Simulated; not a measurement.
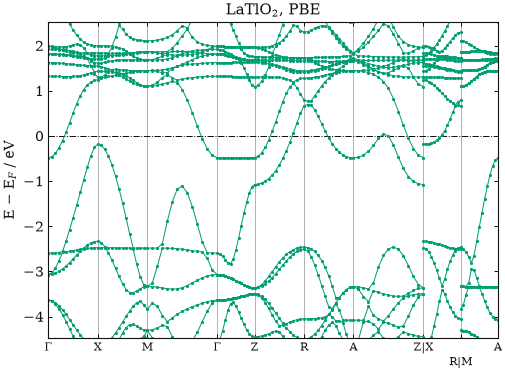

Band structure. Energies are counted from the Fermi level.

System: LaTlO2, space group P4/mmm, 4 atoms in the cell.

```cif
data_structure
_symmetry_space_group_name_H-M 'P 1'
_symmetry_Int_Tables_number 1
_cell_length_a 3.8079
_cell_length_b 3.8079
_cell_length_c 5.0521
_cell_angle_alpha 90.000
_cell_angle_beta 90.000
_cell_angle_gamma 90.000
_cell_volume 73.26
loop_
_atom_site_label
_atom_site_type_symbol
_atom_site_fract_x
_atom_site_fract_y
_atom_site_fract_z
_atom_site_occupancy
La1 La 0.50000 0.50000 0.50000 1
Tl1 Tl 0.00000 0.00000 0.00000 1
O1 O 0.00000 0.00000 0.50000 1
O2 O 0.50000 0.50000 0.00000 1
```

Computed with an electronic-structure code: DFT PBE, scalar-relativistic, plane waves, PAW, no spin polarisation, 12×12×10 k mesh, Gaussian smearing of 0.1 eV.

### Is there a gap at the Fermi level?

A metal: 2 bands cross the Fermi level along this path.

### On which lines of the path do bands cross the Fermi level?

Bands cross the Fermi level on Γ–X, M–Γ, Z–R, R–A, A–Z and X–R, and not on X–M, Γ–Z and M–A.

The structure is an invented one, so it need not be a known or stable phase. Spin-orbit coupling is left out, which matters for Tl.

Timing: the PBE single point behind this (4 atoms in its input) needed 1.7 min of wall time on one thread of Arm Neoverse N1, with a peak memory of 0.61 GiB. Launch command: `dft run input.yaml --threads 1 --pin off --max-ram 2048MiB --backend cpu --events-out ev --progress --plain --runs-dir out`. The host was shared, so the time is rough. The program was a development build.
